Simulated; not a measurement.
# Geometry relaxation of HfO$_{2}$ (part 1 of 2)

- system: HfO$_{2}$ (Fm-3m, 3 atoms in the cell)
- method: DFT PBEsol, scalar-relativistic, plane waves, PAW, no spin polarisation

The structure derives from an entry of the Crystallography Open Database. It belongs to a series of runs on one base structure; here: relaxed at 12 GPa. Figures and captions count atoms from 1; the log counts them from 0 in places.

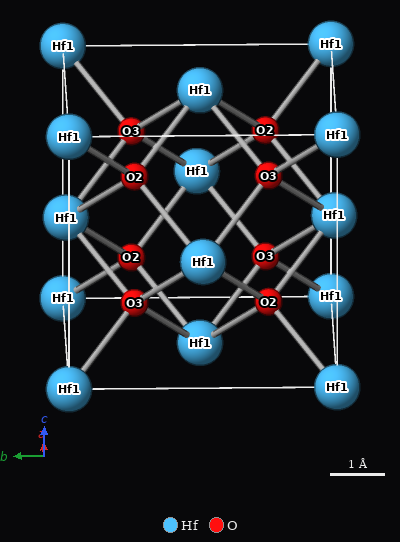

**Figure 1.** The input geometry (ball-and-stick view of the cell 4 times as large as that of the calculation, set on its symmetry axes, seen at an oblique angle; atoms are numbered from 1 in the order of the input).

### The input
```yaml
crystal:
  lattice:
    - [0.0, 2.5218796372, 2.5218796372]
    - [2.5218796372, 0.0, 2.5218796372]
    - [2.5218796372, 2.5218796372, 0.0]
  atoms:
    - { symbol: Hf, position: [0.0, 0.0, 0.0] }
    - { symbol: O, position: [0.25, 0.25, 0.25] }
    - { symbol: O, position: [0.75, 0.75, 0.75] }
basis:
  ecutwfc: 420
kpoints:
  mp_grid: { grid: [8, 8, 8] }
hamiltonian:
  xc: pbesol
scf:
  occupations: { method: fixed }
output:
  forces: true
  stress: true
  eigenvalues: true
relax:
  adjacent_minimum: "off"
  f_tol: 0.001
  max_steps: 60
  cell: { stress_tol: 0.02, p_target: 12.0 }
```

Run on 1 thread of Intel Xeon @ 2.50GHz (Skylake/Cascade Lake), 192 GiB of memory available, shared host.

Run as:
```bash
dft run input.yaml --threads 1 --pin off --max-ram 3072MiB --backend cpu --events-out ev --progress --plain --runs-dir out
```

### Log
```
Engine: dft, x86_64-unknown-linux-gnu
Pseudopotentials: kind: paw
Pseudopotential: Hf, paw, valence charge 26, recommended cutoff 420 eV (normal), Hf.paw
Pseudopotential: O, paw, valence charge 6, recommended cutoff 420 eV (normal), O.paw
Functional definition: PBEsol
  exchange = pbesol_x
  correlation = pbesol_c
Crystal: 3 atoms, lattice volume = 32.078 Å³
Basis set: ecut = 420 eV, 609 PW (Γ), exchange–correlation on 48×48×48 points (8 copies of the dense FFT grid, shifted against one another)
Bands: 23, of which v1, the nominal top of the filled ones, is band 19 counted from 1 (18 counted from 0)
Symmetry: 48 space group operations
Space group: Fm-3m (ITA 225), of the structure as read, at distance tolerance 3.2e-5 Å
k-points: 29 of 512
Non-local potential: Hf, projectors of the file, l = 0: 3, l = 1: 2, l = 2: 2, l = 3: 3
Non-local potential: O, projectors of the file, l = 0: 2, l = 1: 2, l = 2: 1
PAW form: soft (Blöchl's): semilocal exchange-correlation on the pseudo side does not see the compensation charge
PAW frozen core: Hf, regenerated for the run's functional, and the local potential with it (the file was generated under x = pbe(κ = 0.804, μ = 0.2195149727645171), c = pbe(β = 0.06672455060314922))
PAW frozen core: O, regenerated for the run's functional, and the local potential with it (the file was generated under x = pbe(κ = 0.804, μ = 0.2195149727645171), c = pbe(β = 0.06672455060314922))
PAW one-centre angular grid: Hf, 590 points (default); XC on 64 Gauss nodes
PAW one-centre angular grid: O, 110 points (default); XC on 64 Gauss nodes
Initial density: superposition of atomic densities (neutral atoms: chi_scale 0, normalization atom), corrected by the library's trained network
Initial wavefunctions: pseudopotential atomic-orbital guess
Functional: x = pbesol(κ = 0.804, μ = 0.12345679012345678), c = pbesol(β = 0.046)
SCF iter   1: F=—  HF=-16725.091944 eV  |F-HF|=—  |Δ(HF+E_count)|=         —  Δρ=1.70e-2  dr2=7.28e-2  ethr=1.77e-3  ⟨swp⟩=4.0  Hψ=2191  notcnv=0  defer=56
preconditioner: auto → none  [insulator: Δε(μ)=3.492 eV  Ē_g=18.200 eV  n_scr=14 (ndim 8)  ℏωp=39.3 eV  f_vac=0.061  ε∞_Penn≈5.7]
SCF iter   2: F=—  HF=-16725.080638 eV  |F-HF|=—  |Δ(HF+E_count)|=   1.13e-2  Δρ=1.02e-2  dr2=2.73e-2  ethr=1.92e-4  ⟨swp⟩=2.0  Hψ=1389  notcnv=0  defer=58
SCF iter   3: F=—  HF=-16725.073182 eV  |F-HF|=—  |Δ(HF+E_count)|=   7.46e-3  Δρ=1.34e-3  dr2=2.36e-4  ethr=7.19e-5  ⟨swp⟩=2.0  Hψ=1124  notcnv=0  defer=58
SCF iter   4: F=—  HF=-16725.073277 eV  |F-HF|=—  |Δ(HF+E_count)|=   9.49e-5  Δρ=5.36e-4  dr2=2.79e-5  ethr=6.21e-7  ⟨swp⟩=2.6  Hψ=1219  notcnv=0  defer=57
SCF iter   5: F=—  HF=-16725.073270 eV  |F-HF|=—  |Δ(HF+E_count)|=   7.21e-6  Δρ=1.22e-4  dr2=1.46e-6  ethr=7.33e-8  ⟨swp⟩=2.6  Hψ=1239  notcnv=0
SCF iter   6: F=-16725.073272 eV  HF=-16725.073272 eV  |F-HF|=3.33e-9  |Δ(HF+E_count)|=   2.01e-6  Δρ=7.54e-6  dr2=8.56e-9  ethr=2.63e-10  ⟨swp⟩=6.9  Hψ=3298  notcnv=0
SCF 1 converged in 6 iterations: F = -16725.073272 eV  dr2 = 8.56e-9
  greatest PAW one-centre occupation: 0.999 electrons in one spin orbital (limit 2), on the Hf atom at site 0 (counted from 0), in its partial waves of l = 3
relax step   1: F+E_penalty+E_count = -16725.07327214 eV  Δ(F+E_penalty+E_count) = +0.000e0 eV  max|allowed force component| = 3.662e-18 eV/Å  Δτ_max = 0.0000 Å  P = +0.003 GPa  Ω = 32.078 Å³  (6 SCF iters, dr2 threshold 1.00e-7 eV, accepted)
Crystal: 3 atoms, lattice volume = 30.451 Å³
Initial density: handed on by an earlier stage of this run
Initial wavefunctions: those handed on with the density
iter 1 solved again at ethr=3.73e-5 eV; its pass at ethr=3.10e-3 eV (dr2=1.42e-2 eV) is discarded
SCF iter   1: F=—  HF=-16725.010814 eV  |F-HF|=—  |Δ(HF+E_count)|=         —  Δρ=7.49e-3  dr2=1.42e-2  ethr=3.73e-5  ⟨swp⟩=1.1  Hψ=3117  notcnv=0  defer=12
preconditioner: auto → none  [insulator: Δε(μ)=3.839 eV  Ē_g=18.548 eV  n_scr=14 (ndim 8)  ℏωp=40.4 eV  f_vac=0.051  ε∞_Penn≈5.7]
SCF iter   2: F=—  HF=-16725.006910 eV  |F-HF|=—  |Δ(HF+E_count)|=   3.90e-3  Δρ=2.75e-3  dr2=2.20e-3  ethr=3.73e-5  ⟨swp⟩=2.1  Hψ=1163  notcnv=0  defer=58
SCF iter   3: F=—  HF=-16725.006487 eV  |F-HF|=—  |Δ(HF+E_count)|=   4.23e-4  Δρ=1.52e-3  dr2=5.73e-4  ethr=5.78e-6  ⟨swp⟩=2.3  Hψ=1146  notcnv=0  defer=58
SCF iter   4: F=—  HF=-16725.006395 eV  |F-HF|=—  |Δ(HF+E_count)|=   9.22e-5  Δρ=3.42e-4  dr2=1.79e-5  ethr=1.51e-6  ⟨swp⟩=2.0  Hψ=1143  notcnv=0  defer=55
SCF iter   5: F=—  HF=-16725.006362 eV  |F-HF|=—  |Δ(HF+E_count)|=   3.30e-5  Δρ=1.51e-4  dr2=2.74e-6  ethr=4.72e-8  ⟨swp⟩=2.0  Hψ=1169  notcnv=0  defer=6
SCF iter   6: F=-16725.006365 eV  HF=-16725.006365 eV  |F-HF|=2.84e-8  |Δ(HF+E_count)|=   2.43e-6  Δρ=1.78e-5  dr2=3.52e-8  ethr=7.89e-10  ⟨swp⟩=5.5  Hψ=3710  notcnv=0
SCF 2 converged in 6 iterations: F = -16725.006365 eV  dr2 = 3.52e-8
relax step   2: F+E_penalty+E_count = -16725.00636454 eV  Δ(F+E_penalty+E_count) = +6.691e-2 eV  max|allowed force component| = 1.311e-17 eV/Å  Δτ_max = 0.0000 Å  P = +15.832 GPa  Ω = 30.451 Å³  energy of the carried Pulay correction = +1.011e-2 eV  (6 SCF iters, dr2 threshold 3.00e-7 eV, accepted)
Crystal: 3 atoms, lattice volume = 30.829 Å³
iter 1 solved again at ethr=3.05e-6 eV; its pass at ethr=3.10e-3 eV (dr2=1.16e-3 eV) is discarded
SCF iter   1: F=—  HF=-16725.036826 eV  |F-HF|=—  |Δ(HF+E_count)|=         —  Δρ=1.86e-3  dr2=8.81e-4  ethr=3.05e-6  ⟨swp⟩=2.0  Hψ=3029  notcnv=0  defer=57
preconditioner: auto → none  [insulator: Δε(μ)=3.770 eV  Ē_g=18.446 eV  n_scr=14 (ndim 8)  ℏωp=40.1 eV  f_vac=0.061  ε∞_Penn≈5.7]
SCF iter   2: F=—  HF=-16725.036597 eV  |F-HF|=—  |Δ(HF+E_count)|=   2.28e-4  Δρ=6.93e-4  dr2=1.43e-4  ethr=2.32e-6  ⟨swp⟩=2.0  Hψ=1152  notcnv=0  defer=58
SCF iter   3: F=—  HF=-16725.036538 eV  |F-HF|=—  |Δ(HF+E_count)|=   5.96e-5  Δρ=3.75e-4  dr2=3.58e-5  ethr=3.77e-7  ⟨swp⟩=2.0  Hψ=1083  notcnv=0  defer=11
SCF iter   4: F=—  HF=-16725.036532 eV  |F-HF|=—  |Δ(HF+E_count)|=   5.87e-6  Δρ=8.38e-5  dr2=1.11e-6  ethr=9.41e-8  ⟨swp⟩=2.0  Hψ=1102  notcnv=0  defer=4
SCF iter   5: F=-16725.036532 eV  HF=-16725.036532 eV  |F-HF|=1.23e-7  |Δ(HF+E_count)|=   1.21e-7  Δρ=3.69e-5  dr2=1.68e-7  ethr=7.89e-10  ⟨swp⟩=7.0  Hψ=3450  notcnv=0
SCF 3 converged in 5 iterations: F = -16725.036532 eV  dr2 = 1.68e-7
relax step   3: F+E_penalty+E_count = -16725.03653182 eV  Δ(F+E_penalty+E_count) = -3.017e-2 eV  max|allowed force component| = 1.176e-17 eV/Å  Δτ_max = 0.0000 Å  P = +11.783 GPa  Ω = 30.829 Å³  energy of the carried Pulay correction = +7.714e-3 eV  (5 SCF iters, dr2 threshold 3.00e-7 eV, accepted)
Crystal: 3 atoms, lattice volume = 30.809 Å³
iter 1 solved again at ethr=8.82e-9 eV; its pass at ethr=3.10e-3 eV (dr2=3.35e-6 eV) is discarded
SCF iter   1: F=—  HF=-16725.035170 eV  |F-HF|=—  |Δ(HF+E_count)|=         —  Δρ=1.12e-4  dr2=2.53e-6  ethr=8.82e-9  ⟨swp⟩=2.0  Hψ=2967  notcnv=0
preconditioner: auto → none  [insulator: Δε(μ)=3.780 eV  Ē_g=18.458 eV  n_scr=14 (ndim 8)  ℏωp=40.1 eV  f_vac=0.061  ε∞_Penn≈5.7]
SCF iter   2: F=—  HF=-16725.035139 eV  |F-HF|=—  |Δ(HF+E_count)|=   3.09e-5  Δρ=3.27e-5  dr2=3.76e-7  ethr=6.66e-9  ⟨swp⟩=2.0  Hψ=1104  notcnv=0
SCF iter   3: F=-16725.035139 eV  HF=-16725.035139 eV  |F-HF|=6.89e-8  |Δ(HF+E_count)|=   1.17e-7  Δρ=2.06e-5  dr2=7.89e-8  ethr=3.09e-10  ⟨swp⟩=6.0  Hψ=3179  notcnv=0
SCF 4 converged in 3 iterations: F = -16725.035139 eV  dr2 = 7.89e-8
relax step   4: F+E_penalty+E_count = -16725.03513911 eV  Δ(F+E_penalty+E_count) = +1.393e-3 eV  max|allowed force component| = 8.674e-18 eV/Å  Δτ_max = 0.0000 Å  P = +11.996 GPa  Ω = 30.809 Å³  energy of the carried Pulay correction = +7.843e-3 eV  (3 SCF iters, dr2 threshold 1.18e-7 eV, accepted)
Initial wavefunctions: pseudopotential atomic-orbital guess (no wavefunctions were taken with the density)
iter 1 solved again at ethr=3.19e-8 eV; its pass at ethr=3.10e-3 eV (dr2=1.21e-5 eV) is discarded
SCF iter   1: F=—  HF=-16725.028992 eV  |F-HF|=—  |Δ(HF+E_count)|=         —  Δρ=3.75e-4  dr2=5.71e-6  ethr=3.19e-8  ⟨swp⟩=3.6  Hψ=4258  notcnv=0  defer=58
preconditioner: auto → none  [insulator: Δε(μ)=3.777 eV  Ē_g=18.457 eV  n_scr=14 (ndim 8)  ℏωp=40.1 eV  f_vac=0.061  ε∞_Penn≈5.7]
SCF iter   2: F=—  HF=-16725.028968 eV  |F-HF|=—  |Δ(HF+E_count)|=   2.41e-5  Δρ=1.82e-4  dr2=2.59e-6  ethr=1.50e-8  ⟨swp⟩=2.0  Hψ=1118  notcnv=0  defer=55
SCF iter   3: F=—  HF=-16725.028972 eV  |F-HF|=—  |Δ(HF+E_count)|=   3.52e-6  Δρ=9.23e-5  dr2=7.32e-7  ethr=6.83e-9  ⟨swp⟩=2.0  Hψ=1097  notcnv=0  defer=4
SCF iter   4: F=—  HF=-16725.028972 eV  |F-HF|=—  |Δ(HF+E_count)|=   1.38e-7  Δρ=1.62e-5  dr2=2.75e-8  ethr=1.93e-9  ⟨swp⟩=2.0  Hψ=1102  notcnv=0  defer=4
SCF iter   5: F=—  HF=-16725.028972 eV  |F-HF|=—  |Δ(HF+E_count)|=   7.86e-9  Δρ=3.83e-6  dr2=1.11e-9  ethr=7.23e-11  ⟨swp⟩=2.0  Hψ=1099  notcnv=0  defer=4
SCF iter   6: F=—  HF=-16725.028972 eV  |F-HF|=—  |Δ(HF+E_count)|=  9.13e-10  Δρ=7.73e-7  dr2=6.51e-11  ethr=2.93e-12  ⟨swp⟩=2.4  Hψ=1236  notcnv=0  defer=4
SCF iter   7: F=-16725.028972 eV  HF=-16725.028972 eV  |F-HF|=7.28e-12  |Δ(HF+E_count)|=  4.37e-11  Δρ=1.44e-7  dr2=3.26e-12  ethr=1.00e-12  ⟨swp⟩=6.8  Hψ=3866  notcnv=0
SCF 5 converged in 7 iterations: F = -16725.028972 eV  dr2 = 3.26e-12
relax step   5: F+E_penalty+E_count = -16725.02897203 eV  Δ(F+E_penalty+E_count) = +6.167e-3 eV  max|allowed force component| = 8.481e-18 eV/Å  Δτ_max = 0.0000 Å  P = +11.619 GPa  Ω = 30.809 Å³  stress off target by 3.81e-1 GPa  SCF on the basis re-selected at this cell (its energy is not comparable with the rows above)  (7 SCF iters)
basis re-selected at this cell: Δ(F+E_penalty+E_count) = +6.167e-3 eV, ΔP = -0.377 GPa vs the last step (what re-selecting the basis moved, of the pressure what is left beyond the Pulay correction that the steps carried, after the strain that the cell walked since its last selection, with what the two solves' SCF thresholds leave and, on support functions, any second-order correction that the steps lacked; it is no measure of the basis error at this ecutwfc). This SCF's stress stands 3.81e-1 GPa from its target on what of the cell is left free (relax.cell.stress_tol is 2.00e-2 GPa) and its largest allowed force component is 8.48e-18 eV/Å (relax.f_tol is 1.00e-3 eV/Å): not within both, so this SCF does not close the relaxation
Crystal: 3 atoms, lattice volume = 30.772 Å³
iter 1 solved again at ethr=2.78e-8 eV; its pass at ethr=3.10e-3 eV (dr2=1.06e-5 eV) is discarded
SCF iter   1: F=—  HF=-16725.026528 eV  |F-HF|=—  |Δ(HF+E_count)|=         —  Δρ=1.79e-4  dr2=8.13e-6  ethr=2.78e-8  ⟨swp⟩=2.0  Hψ=2972  notcnv=0
preconditioner: auto → none  [insulator: Δε(μ)=3.781 eV  Ē_g=18.463 eV  n_scr=14 (ndim 8)  ℏωp=40.2 eV  f_vac=0.059  ε∞_Penn≈5.7]
SCF iter   2: F=—  HF=-16725.026497 eV  |F-HF|=—  |Δ(HF+E_count)|=   3.08e-5  Δρ=6.81e-5  dr2=1.38e-6  ethr=2.14e-8  ⟨swp⟩=2.0  Hψ=1102  notcnv=0
SCF iter   3: F=—  HF=-16725.026497 eV  |F-HF|=—  |Δ(HF+E_count)|=   2.65e-7  Δρ=3.62e-5  dr2=3.30e-7  ethr=7.89e-10  ⟨swp⟩=6.8  Hψ=3409  notcnv=0
SCF iter   4: F=-16725.026497 eV  HF=-16725.026497 eV  |F-HF|=9.47e-9  |Δ(HF+E_count)|=   5.43e-8  Δρ=7.94e-6  dr2=1.06e-8  ethr=7.89e-10  ⟨swp⟩=4.3  Hψ=2383  notcnv=0
SCF 6 converged in 4 iterations: F = -16725.026497 eV  dr2 = 1.06e-8
relax step   6: F+E_penalty+E_count = -16725.02649679 eV  Δ(F+E_penalty+E_count) = +2.475e-3 eV  max|allowed force component| = 1.195e-17 eV/Å  Δτ_max = 0.0000 Å  P = +12.000 GPa  Ω = 30.772 Å³  energy of the carried Pulay correction = +2.268e-4 eV  (4 SCF iters, dr2 threshold 3.00e-7 eV, accepted)
iter 1 solved again at ethr=2.20e-8 eV; its pass at ethr=3.10e-3 eV (dr2=8.37e-6 eV) is discarded
SCF iter   1: F=—  HF=-16725.026161 eV  |F-HF|=—  |Δ(HF+E_count)|=         —  Δρ=2.34e-5  dr2=3.63e-8  ethr=2.20e-8  ⟨swp⟩=3.6  Hψ=4262  notcnv=0  defer=58
preconditioner: auto → none  [insulator: Δε(μ)=3.780 eV  Ē_g=18.462 eV  n_scr=14 (ndim 8)  ℏωp=40.2 eV  f_vac=0.061  ε∞_Penn≈5.7]
SCF iter   2: F=—  HF=-16725.026130 eV  |F-HF|=—  |Δ(HF+E_count)|=   3.01e-5  Δρ=1.15e-5  dr2=1.82e-8  ethr=9.55e-11  ⟨swp⟩=2.3  Hψ=1309  notcnv=0  defer=54
SCF iter   3: F=—  HF=-16725.026130 eV  |F-HF|=—  |Δ(HF+E_count)|=   1.89e-9  Δρ=6.88e-6  dr2=2.66e-9  ethr=4.79e-11  ⟨swp⟩=2.0  Hψ=1216  notcnv=0  defer=54
SCF iter   4: F=—  HF=-16725.026130 eV  |F-HF|=—  |Δ(HF+E_count)|=   1.48e-9  Δρ=2.17e-6  dr2=5.91e-10  ethr=6.99e-12  ⟨swp⟩=2.0  Hψ=1102  notcnv=0  defer=54
SCF iter   5: F=—  HF=-16725.026130 eV  |F-HF|=—  |Δ(HF+E_count)|=  5.09e-11  Δρ=4.42e-7  dr2=2.15e-11  ethr=1.55e-12  ⟨swp⟩=2.0  Hψ=1002  notcnv=0  defer=54
SCF iter   6: F=-16725.026130 eV  HF=-16725.026130 eV  |F-HF|=0.00e0  |Δ(HF+E_count)|=  1.09e-11  Δρ=7.02e-8  dr2=3.31e-13  ethr=1.00e-12  ⟨swp⟩=8.4  Hψ=3639  notcnv=0
SCF 7 converged in 6 iterations: F = -16725.026130 eV  dr2 = 3.31e-13
relax step   7: F+E_penalty+E_count = -16725.02613036 eV  Δ(F+E_penalty+E_count) = +3.664e-4 eV  max|allowed force component| = 1.118e-17 eV/Å  Δτ_max = 0.0000 Å  P = +11.992 GPa  Ω = 30.772 Å³  stress off target by 7.67e-3 GPa  SCF on the basis re-selected at this cell (its energy is not comparable with the rows above)  (6 SCF iters)
```

Timing: the PBEsol cell relaxation behind this (3 atoms in its input) took 13 s of wall time on one thread of Intel Xeon Platinum 8259CL (Skylake/Cascade Lake). The machine was shared, and the program was a development build.
